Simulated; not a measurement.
# How the 4d states of Mo change at the (100) surface

A free-standing slab of Mo with (100) faces, 8 atomic layers thick. Computed with PBEsol (a plane-wave cutoff of 420 eV and 12 × 12 × 1 k-points). Curves are smoothed (Gaussian, σ = 0.15 eV).

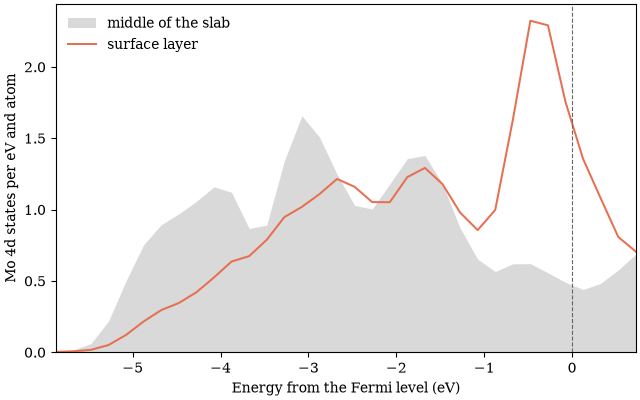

In the range drawn the filled Mo 4d states of a surface atom lie at −1.88 eV on average, those of an atom in the middle of the slab at −2.74 eV. At the Fermi level the surface atom has 1.6 Mo 4d states per eV, the inner one 0.47. The slab keeps the crystal's own surface cell. The real face rebuilds itself, which changes the states at the Fermi level.

So thin a slab has no true bulk in its middle.

Measured cost: 11 s on 8 threads of Arm Neoverse V1, shared host (SCF, states at listed k-points and DOS, PBEsol, Mo, 8 atoms, k-mesh 12×12×1, cutoff 420 eV).
